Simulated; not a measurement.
# Infrared lines of NaCl

NaCl in the cubic space group Pm3̄m, with a = 3.447 Å. The modes were computed with PBEsol by linear response, at the computed lattice constants. Each line is drawn with a width of 4 cm⁻¹, chosen for the plot; the lines are those of transverse modes, and the longitudinal ones of polar modes lie higher.

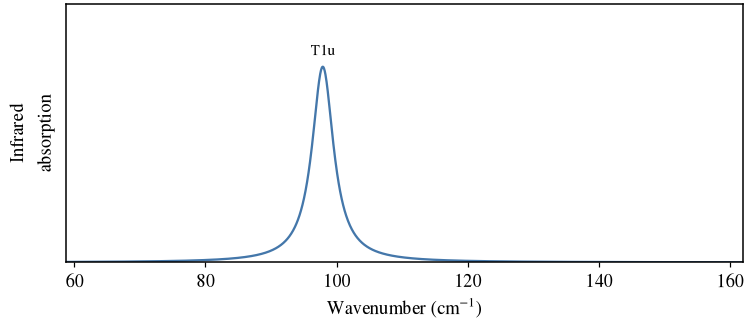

With two atoms in the primitive cell there are 3 optical modes. The two transverse ones lie at 97.9 cm⁻¹; the longitudinal one is lifted by its electric field. The vibrations raise the dielectric constant from 2.79 (electrons alone) to 15.27. By the Lyddane–Sachs–Teller relation the longitudinal partner of the single infrared mode then lies at 229 cm⁻¹.

NaCl normally takes another structure (Fm3̄m).

Measured cost: 5.6 s on 2 threads of Arm Neoverse V2, shared host (DFPT phonons, PBEsol, NaCl, 2 atoms, k-mesh 6×6×6, cutoff 420 eV).
